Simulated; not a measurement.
# CaAsPt: relaxation and properties, part 3 of 3

The task, for CaAsPt: relax cell and atoms and see whether it has a gap, which orbitals make up the states near it and how charge is shared.

DFT LDA, scalar-relativistic, plane waves, PAW. Earlier steps stand in the parts before.

## Step 4: Electronic structure at the relaxed geometry

File input.yaml:

```yaml
crystal:
  lattice:
    - [-2.0527007337, 2.0527007337, 21.8215655675]
    - [2.0527007337, -2.0527007337, 21.8215655675]
    - [2.0527007337, 2.0527007337, -21.8215655675]
  atoms:
    - { symbol: Ca, position: [0.5005471366, 0.0005471366, 0.5] }
    - { symbol: Ca, position: [0.7505471366, 0.7505471366, 0.0] }
    - { symbol: Ca, position: [0.3342124754, 0.8342124754, 0.5] }
    - { symbol: Ca, position: [0.5842124754, 0.5842124754, 0.0] }
    - { symbol: Ca, position: [0.6671800223, 0.1671800223, 0.5] }
    - { symbol: Ca, position: [0.9171800223, 0.9171800223, 0.0] }
    - { symbol: As, position: [0.8064754669, 0.3064754669, 0.5] }
    - { symbol: As, position: [0.2229642292, 0.2229642292, 0.0] }
    - { symbol: As, position: [0.9729642292, 0.4729642292, 0.5] }
    - { symbol: As, position: [0.0564754669, 0.0564754669, 0.0] }
    - { symbol: As, position: [0.3900723426, 0.3900723426, 0.0] }
    - { symbol: As, position: [0.1400723426, 0.6400723426, 0.5] }
    - { symbol: Pt, position: [0.1115782062, 0.1115782062, 0.0] }
    - { symbol: Pt, position: [0.8615782062, 0.3615782062, 0.5] }
    - { symbol: Pt, position: [0.0277923962, 0.5277923962, 0.5] }
    - { symbol: Pt, position: [0.4451832145, 0.4451832145, 0.0] }
    - { symbol: Pt, position: [0.1951832145, 0.6951832145, 0.5] }
    - { symbol: Pt, position: [0.2777923962, 0.2777923962, 0.0] }
basis:
  ecutwfc: 420
kpoints:
  mp_grid: { grid: [12, 12, 12] }
  band_path:
    path:
      - [[0.0, 0.0, 0.0], [0.0, 0.0, 0.5], [0.25, 0.25, 0.25], [0.0, 0.5, 0.0], [0.0, 0.0, 0.0], [0.5, 0.5, -0.5], [0.25221217, 0.74778783, -0.25221217]]
      - [[-0.25221217, 0.25221217, 0.25221217], [0.0, 0.0, 0.0]]
      - [[0.0, 0.0, 0.5], [-0.00442435, 0.00442435, 0.5]]
      - [[0.5, 0.5, -0.00442435], [0.5, 0.5, -0.5]]
    npoints: 10
hamiltonian:
  xc: lda
scf:
  occupations: { method: gaussian, width: 0.1 }
  n_extra_bands: 45
output:
  forces: true
  stress: true
  eigenvalues: true
  populations: true
  dos: { projected: true, de: 0.02, nscf_kmesh: { grid: [18, 18, 18] } }
  bader: false
  write_density: true
  write_potential: true
  elf: true
  volumetric_format: npy
```

Started as:

```
dft run input.yaml --threads 8 --pin off --max-ram 22528MiB --backend cpu --events-out ev --progress --plain --runs-dir out
```

Standard output:

```text
Warning: RAYON_NUM_THREADS=8 ignored (pool sized by the plan → 8); use --threads N
basis.fft_grid_basis auto: the FFT boxes are laid along the combinations [[1, -1, 0], [0, 1, 0], [1, 0, 1]] of the cell's own vectors, 5.806, 22.014 and 4.105 Å long. The dense box has 40×150×30 points. Along the cell's own vectors, as sized, it would have 150×150×150, 18.75 times as many. Of the 8 symmetry operations that the crystal satisfies within crystal.symmetry.tolerance (time reversal apart; of a slab, those that keep its plane) the dense box along the cell's own vectors carries 8, and the one as laid loses 7 of those. basis.fft_grid_basis: typed keeps the cell's own vectors: state it where this run's energies or levels are differenced outside the engine with another run's, or held beside a run that keeps those vectors. Those combinations have planes normal to reciprocal vector 3, as the cell's own vectors have. Each planar average written beside output.write_density, output.write_potential has a row for each plane of the box: 30. The volumetric files lie along those combinations, not along the cell's own vectors: a cube or XSF file states them, and fields.json those of NumPy files.
scf.n_extra_bands = 45 over 129 filled bands (N_el = 258.0): the run solves 174 bands
Engine: dft, x86_64-unknown-linux-gnu
Pseudopotentials: kind: paw
Pseudopotential: Ca, paw, valence charge 10, recommended cutoff 420 eV (normal), Ca.paw
Pseudopotential: As, paw, valence charge 15, recommended cutoff 420 eV (normal), As.paw
Pseudopotential: Pt, paw, valence charge 18, recommended cutoff 420 eV (normal), Pt.paw
Functional definition: SPW92
  exchange = slater_x
  correlation = pw_c
Crystal: 18 atoms, lattice volume = 367.788 Å³
Basis set: ecut = 420 eV, 7197 PW (Γ), FFT grids on a1−a2, a2, a1+a3
Bands: 174, of which v1, the nominal top of the filled ones, is band 129 counted from 1 (128 counted from 0)
Symmetry: 8 space group operations
Space group: I41md (ITA 109), of the structure as read, at distance tolerance 7.2e-5 Å
k-points: 163 of 1728 (time reversal used)
Non-local potential: Ca, projectors of the file, l = 0: 3, l = 1: 2, l = 2: 2
Non-local potential: As, projectors of the file, l = 0: 2, l = 1: 2, l = 2: 3, l = 3: 1
Non-local potential: Pt, projectors of the file, l = 0: 3, l = 1: 2, l = 2: 2, l = 3: 1
PAW form: soft (Blöchl's): semilocal exchange-correlation on the pseudo side does not see the compensation charge
PAW frozen core: Ca, regenerated for the run's functional, and the local potential with it (the file was generated under x = pbe(κ = 0.804, μ = 0.2195149727645171), c = pbe(β = 0.06672455060314922))
PAW frozen core: As, regenerated for the run's functional, and the local potential with it (the file was generated under x = pbe(κ = 0.804, μ = 0.2195149727645171), c = pbe(β = 0.06672455060314922))
PAW frozen core: Pt, regenerated for the run's functional, and the local potential with it (the file was generated under x = pbe(κ = 0.804, μ = 0.2195149727645171), c = pbe(β = 0.06672455060314922))
PAW one-centre angular grid: Ca, 110 points (default); XC on 64 Gauss nodes
PAW one-centre angular grid: As, 590 points (default); XC on 64 Gauss nodes
PAW one-centre angular grid: Pt, 590 points (default); XC on 64 Gauss nodes
Initial density: superposition of atomic densities (neutral atoms: chi_scale 0, normalization atom), corrected by the library's trained network
Initial wavefunctions: pseudopotential atomic-orbital guess
Functional: x = slater, c = lda
SCF iter   1: F=—  HF=-112766.413035 eV  |F-HF|=—  |Δ(HF+E_count)|=         —  Δρ=5.65e-3  dr2=7.91e-2  ethr=1.77e-3  ⟨swp⟩=6.4  Hψ=118168  notcnv=0  defer=2571
preconditioner: auto → Kerker (q_TF=auto, 2.572 Å⁻¹)  [metal: Δε(μ)=0.005 eV  Ē_g=13.031 eV  σ=0.100 eV  W_gap=0.03  n_scr=108 (ndim 8)  ℏωp=22.7 eV  f_vac=0.000  D(μ)=6.38/eV (n_scr^D=36)]
SCF iter   2: F=—  HF=-112766.400658 eV  |F-HF|=—  |Δ(HF+E_count)|=   1.24e-2  Δρ=3.05e-3  dr2=2.51e-2  ethr=3.06e-5  ⟨swp⟩=1.9  Hψ=36885  notcnv=0  defer=3586
SCF iter   3: F=—  HF=-112766.396406 eV  |F-HF|=—  |Δ(HF+E_count)|=   4.25e-3  Δρ=7.09e-4  dr2=3.42e-3  ethr=9.72e-6  ⟨swp⟩=2.0  Hψ=30473  notcnv=0  defer=3586
SCF iter   4: F=—  HF=-112766.396030 eV  |F-HF|=—  |Δ(HF+E_count)|=   3.76e-4  Δρ=2.00e-4  dr2=8.33e-4  ethr=1.33e-6  ⟨swp⟩=2.7  Hψ=35397  notcnv=0  defer=3586
SCF iter   5: F=—  HF=-112766.395950 eV  |F-HF|=—  |Δ(HF+E_count)|=   7.99e-5  Δρ=8.88e-5  dr2=1.69e-4  ethr=3.23e-7  ⟨swp⟩=2.0  Hψ=38339  notcnv=0  defer=3586
SCF iter   6: F=—  HF=-112766.395915 eV  |F-HF|=—  |Δ(HF+E_count)|=   3.49e-5  Δρ=4.69e-5  dr2=5.17e-5  ethr=6.56e-8  ⟨swp⟩=2.0  Hψ=38394  notcnv=0  defer=3586
SCF iter   7: F=—  HF=-112766.396371 eV  |F-HF|=—  |Δ(HF+E_count)|=   4.56e-4  Δρ=1.78e-5  dr2=2.63e-6  ethr=2.00e-8  ⟨swp⟩=2.0  Hψ=38401  notcnv=0  defer=3586
SCF iter   8: F=—  HF=-112766.396371 eV  |F-HF|=—  |Δ(HF+E_count)|=   8.49e-8  Δρ=3.91e-6  dr2=2.27e-7  ethr=1.02e-9  ⟨swp⟩=2.0  Hψ=38400  notcnv=0  defer=3586
SCF iter   9: F=-112766.396371 eV  HF=-112766.396371 eV  |F-HF|=3.59e-8  |Δ(HF+E_count)|=   2.27e-8  Δρ=1.44e-6  dr2=2.06e-8  ethr=3.88e-11  ⟨swp⟩=13.0  Hψ=199421  notcnv=0
SCF 1 converged in 9 iterations: F = -112766.396371 eV  dr2 = 2.06e-8
NSCF: frozen V_eff on 94 k-points
NSCF: frozen V_eff on 480 k-points
SCF converged after 9 iterations
Free energy (F): -112766.396371 eV
Harris-Foulkes:  -112766.396371 eV  (|F-HF|=3.59e-8)
Internal energy: -112766.364466 eV  (E = F + TS)
E sigma→0 (E₀):  -112766.380418 eV
Entropy (-TS):   -0.031905 eV (-1.773 meV/atom)
Fermi energy:    12.650444 eV
--- Per-component energies (eV) ---
  E_band       = -3642.984483
  E_kinetic    = 6152.932456
  E_local      = -28245.554492  (includes V_loc(G=0)·N_el)
  E_nonlocal   = -2341.575384
  E_hartree    = 12476.986086
  E_xc         = -2862.400375
  E_vxc        = -3333.845144  (∫ρ·V_xc dr)
  E_paw        = -70499.557529  (= ΣΔE_a)
  E_vpaw       = -828.907250  (= ΣTr[D̂ρ^β])
  E_aug_tail   = 0.001122  (compensation charges beyond the density's cutoff)
  E_ewald      = -27464.129941
  E_core_change = 16.933592  (= ΣΔE_core)
  E_smearing   = -0.031905  (= −TS)
  E_closure    = -0.000000  (closes the sum)
  Σ components = -112766.396371   (vs F -112766.396371, Δ=0.00e0)
--- Forces (eV/Å), atoms counted from 1 ---
  atom   1  Ca    -0.00000000    -0.00000000    -0.00142147
  atom   2  Ca     0.00000000     0.00000000    -0.00142147
  atom   3  Ca    -0.00000000    -0.00000000     0.00063301
  atom   4  Ca     0.00000000     0.00000000     0.00063301
  atom   5  Ca    -0.00000000     0.00000000    -0.00109781
  atom   6  Ca     0.00000000     0.00000000    -0.00109781
  atom   7  As    -0.00000000    -0.00000000    -0.00317317
  atom   8  As     0.00000000     0.00000000    -0.00045230
  atom   9  As     0.00000000    -0.00000000    -0.00045230
  atom  10  As     0.00000000     0.00000000    -0.00317317
  atom  11  As    -0.00000000     0.00000000    -0.00195756
  atom  12  As    -0.00000000    -0.00000000    -0.00195756
  atom  13  Pt     0.00000000    -0.00000000     0.00268959
  atom  14  Pt    -0.00000000    -0.00000000     0.00268959
  atom  15  Pt    -0.00000000     0.00000000     0.00110011
  atom  16  Pt    -0.00000000     0.00000000     0.00366959
  atom  17  Pt    -0.00000000     0.00000000     0.00366959
  atom  18  Pt    -0.00000000    -0.00000000     0.00110011
  max |Σ_I F_I| component: 2.00e-5 eV/Å
--- Stress (GPa, compression-positive) ---
        0.005515      -0.000000      -0.000000
       -0.000000       0.005515       0.000000
        0.000000      -0.000000      -0.026364
  P = ⅓ Tr σ = -0.0051 GPa (-0.051 kbar)
--- Band table (eV; the first three rows and the last of 163) ---
  k-point 0: bands = ["-85.8370", "-85.8370", "-85.8103", "-85.8103", "-85.7371", "-85.7371", "-40.1160", "-40.1160", "-40.0913", "-40.0913", "-40.0821", "-40.0821", "-40.0763", "-40.0763", "-40.0045", "-40.0045", "-39.9889", "-39.9889", "-39.7864", "-39.7864", "-39.7594", "-39.7594", "-39.7061", "-39.7061", "-27.5607", "-27.5607", "-27.5318", "-27.5318", "-27.5118", "-27.5118", "-23.0540", "-23.0540", "-23.0534", "-23.0534", "-23.0436", "-23.0436", "-23.0371", "-23.0371", "-23.0367", "-23.0367", "-23.0067", "-23.0067", "-23.0066", "-23.0066", "-22.9843", "-22.9842", "-22.9826", "-22.9826", "-22.9825", "-22.9825", "-22.9820", "-22.9820", "-22.9815", "-22.9815", "-22.9630", "-22.9630", "-22.9616", "-22.9616", "-22.9585", "-22.9585", "-8.8922", "-8.8827", "-8.8534", "-8.8324", "-8.8264", "-8.8264", "-8.8250", "-8.8250", "-8.8078", "-8.8052", "-8.8052", "-8.8001", "-8.8001", "-8.7963", "-8.7797", "-8.7797", "-8.7784", "-8.7784", "0.1926", "0.3935", "0.4604", "0.9265", "0.9850", "1.2621", "6.4052", "6.4955", "6.5713", "6.7997", "6.9376", "7.0751", "7.2882", "7.2882", "7.5884", "7.5884", "8.1037", "8.1037", "8.8446", "8.8446", "8.8528", "8.8869", "8.9584", "9.0296", "9.1676", "9.1768", "9.2196", "9.2196", "9.3395", "9.5586", "9.5852", "9.6146", "9.6146", "9.6283", "9.6841", "9.7285", "9.7579", "10.0644", "10.1897", "11.2877", "11.2877", "11.7344", "11.7344", "11.8515", "12.0315", "12.4538", "12.4538", "12.5116", "12.5116", "13.3107", "13.3107", "13.3694", "13.8137", "13.8439", "13.8439", "14.4903", "14.5378", "14.6709", "14.7070", "14.7471", "15.3210", "15.4538", "15.5477", "16.2208", "16.2760", "16.7074", "16.8660", "16.9084", "16.9084", "16.9605", "16.9703", "17.0341", "17.0430", "17.0430", "17.1142", "17.1142", "17.1230", "17.1567", "17.1611", "17.2156", "17.2412", "17.2412", "17.2530", "17.3269", "17.3518", "17.3518", "17.5029", "17.8042", "17.8042", "17.8167", "18.9442", "19.2307", "19.5061", "19.5477", "19.5783", "19.5783"]
[... 3 lines left out ...]
--- Löwdin populations: 18 sites ---
  site symbol       q [e]
     0     Ca      8.4888
     1     Ca      8.4888
     2     Ca      8.4888
     3     Ca      8.4888
     4     Ca      8.4954
     5     Ca      8.4954
     6     As     15.8582
     7     As     15.8377
     8     As     15.8377
     9     As     15.8582
    10     As     15.8705
    11     As     15.8705
    12     Pt     18.1289
    13     Pt     18.1289
    14     Pt     18.1194
    15     Pt     18.1054
    16     Pt     18.1054
    17     Pt     18.1194
  spilling = 0.012456 (of n_electrons = 258.000000)
```

Run time: 13 min. Hardware: 8 threads of AMD EPYC 7R13 (Zen 3), shared host; peak memory 16 GiB.

By site:

```
atom  Löwdin electrons
 Ca1              8.49
 Ca2              8.49
 Ca3              8.49
 Ca4              8.49
 Ca5              8.50
 Ca6              8.50
 As7             15.86
 As8             15.84
 As9             15.84
As10             15.86
As11             15.87
As12             15.87
Pt13             18.13
Pt14             18.13
Pt15             18.12
Pt16             18.11
Pt17             18.11
Pt18             18.12
```

The Löwdin counts miss 3.21 of the 258 electrons, which the atomic orbitals do not span, so they are no charges.

From bands.tsv, the levels nearest the Fermi level at the path's corners, in eV from the Fermi level:

```tsv
point	band 125	band 126	band 127	band 128	band 129	band 130	band 131	band 132
Γ	-0.20	-0.14	-0.14	0.66	0.66	0.72	1.16	1.19
X	-1.60	-1.60	-0.99	-0.99	-0.95	-0.95	-0.57	-0.57
P	-1.60	-1.60	-0.99	-0.99	-0.95	-0.95	-0.57	-0.57
N	-1.02	-0.66	-0.29	0.34	0.35	0.75	0.92	0.95
Γ	-0.20	-0.14	-0.14	0.66	0.66	0.72	1.16	1.19
M	0.09	0.09	0.18	0.18	0.60	0.60	1.21	1.21
S	-1.01	-0.67	-0.29	0.33	0.36	0.77	0.92	0.94
S0	-1.01	-0.67	-0.29	0.33	0.36	0.77	0.92	0.94
Γ	-0.20	-0.14	-0.14	0.66	0.66	0.72	1.16	1.19
X	-1.60	-1.60	-0.99	-0.99	-0.95	-0.95	-0.57	-0.57
R	-1.60	-1.60	-0.99	-0.99	-0.95	-0.95	-0.57	-0.57
G	-1.60	-1.60	-0.99	-0.99	-0.95	-0.95	-0.57	-0.57
M	0.09	0.09	0.18	0.18	0.60	0.60	1.21	1.21
```

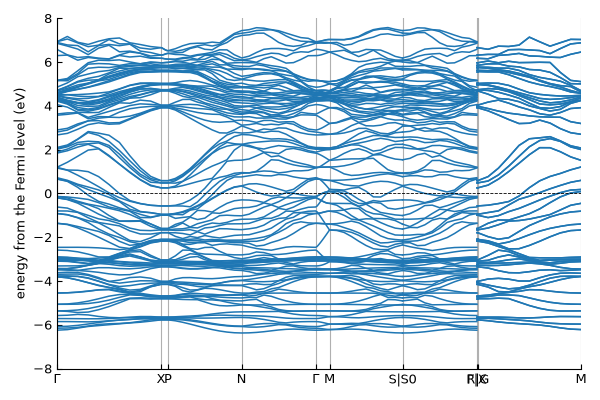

Bands along the path. Deeper bands lie below the window drawn.

Counts of states by energy window (eV from the Fermi level), total and by projection:

```
from  to  total  Ca 4s  As 4p  Pt 6s  Pt 5d
  -6  -5  12.21   0.20   5.05   1.21   5.38
  -5  -4  16.21   0.62   6.03   0.08   9.16
  -4  -3  24.91   0.57   1.64   0.85  21.14
  -3  -2  13.75   0.33   1.28   1.05  10.20
  -2  -1   9.88   0.28   3.86   0.42   4.14
  -1   0   9.95   0.14   4.84   0.23   3.27
   0   1   6.67   0.40   2.50   0.16   1.40
   1   2   5.24   0.58   0.84   0.19   0.45
   2   3   6.98   0.37   0.61   0.42   0.32
   3   4  14.14   1.03   1.17   1.16   0.75
   4   5  25.09   0.76   1.08   0.52   0.58
   5   6  18.03   1.88   1.13   0.41   0.42
```

Below -6 eV lie 171 or so more states.

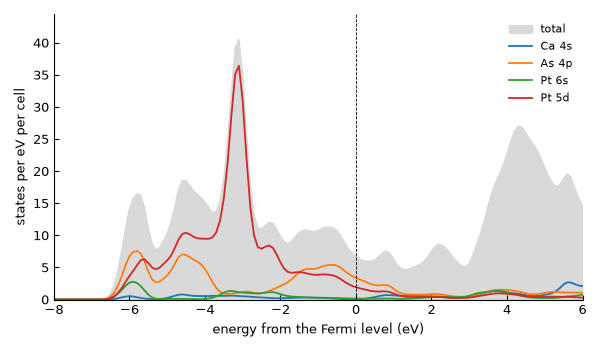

Total and projected density of states, smoothed over about 0.40 eV.

The maps below are laid out on this run's own conventional cell (a, b, c = 4.105, 4.105, 43.643 Å).

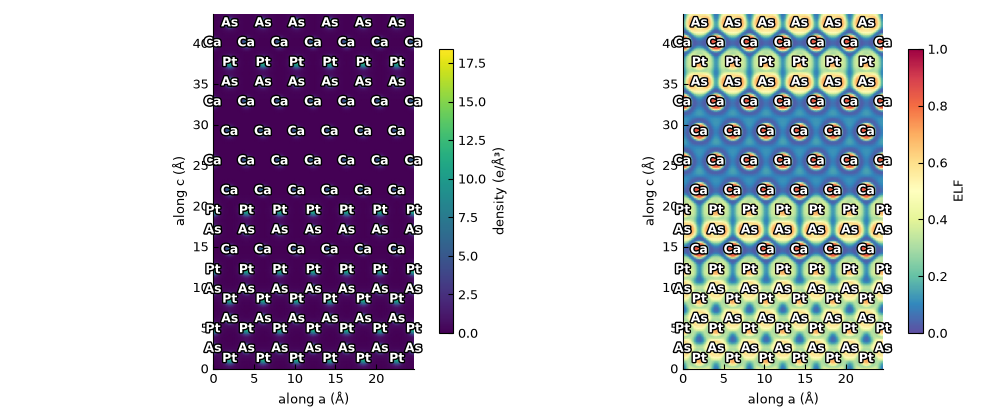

Density (left) and ELF (right) in a lattice plane of the grid's cell (edges 4.11 and 43.64 Å, at 0.000 of the third edge), which holds Ca and As and Pt. Only atoms in the plane are labelled; the density scale stops at 18.41 e/Å³. Both are smooth fields of the valence electrons: close to the nuclei they are not physical.

Outside the cores ELF peaks at 0.70 beside As, off the lines to its neighbours, 1.2 Å from As; 0.62 in the shell around As, 0.9 Å from As.

## Step 5: Outcome

This closing draws on all 3 parts. Changes of volume or cell count from the first structure of part 1.

| quantity | value |
| --- | --- |
| relaxed cell (conventional) | a = 4.105 Å, b = 4.105 Å, c = 43.643 Å, α = 90.00°, β = 90.00°, γ = 90.00° |
| space group (0.01 Å) | I4_1md (No. 109) |
| volume | 20.43 Å³/atom |
| formation energy (elements from runs with the same settings, not shown) | -1.04 eV/atom |
| gap | none (metal) |
| states at the Fermi level | 6.57 per eV per cell |

**Reading.** Relaxation lowered the volume by 4.9 %. Against the measured lattice constant a of CaAsPt, 4.18 Å (quoted in “CaPtAs: a new noncentrosymmetric superconductor”, 2019, arxiv:1912.01993), the calculated 4.105 Å is off by -1.8 %. Measured lattice constant c of CaAsPt: 43.7 Å (quoted in “CaPtAs: a new noncentrosymmetric superconductor”, 2019, arxiv:1912.01993). This calculation gives 43.643 Å (-0.1 %). That is the cell relaxed with LDA, without thermal expansion or zero-point motion. Bands cross the Fermi level: a metal at this level of theory. Of the projected weight within 0.25 eV of the Fermi level, the largest part is As 4p (59 %) and Pt 5d (34 %). The projections leave out shells that the potentials don't hold, such as empty d states. Spin-orbit coupling is left out, which matters for the bands of Pt.
